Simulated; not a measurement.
# X-ray emission from the valence band of Al₂O₃

Corundum (Al₂O₃) in the trigonal space group R3̄c, a = 4.760 Å and c = 12.996 Å. Calculated with the PBE functional (a plane-wave cutoff of 420 eV and 6 × 6 × 6 k-points); the density of states was taken on 10 × 10 × 10 k-points. Each emission line was made from the density of states around the emitting atom, broadened by 0.3 eV (Gaussian, full width), by the core hole's lifetime and by 0.05 eV more for each eV of depth, for the lifetime of the hole that is left in the band, without transition matrix elements; energies count from the valence-band top, not from the core level.

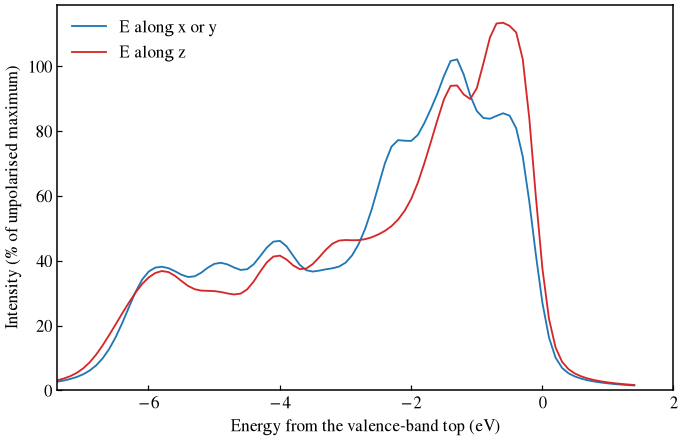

Peaks of over 60 % of a curve's maximum lie at −2.2, −1.3 and −0.6 eV with E along x or y; −1.3 and −0.6 eV with E along z. The O K line shows p states of O, and light polarised along an axis picks the p orbitals that point along it. The difference between the curves is the anisotropy of these orbitals in the crystal.

The run (SCF, bands and DOS, PBE, Al2O3, 10 atoms, k-mesh 6×6×6, cutoff 420 eV, dense mesh 10×10×10) took 23 s on 2 threads of Arm Neoverse V2, shared host.
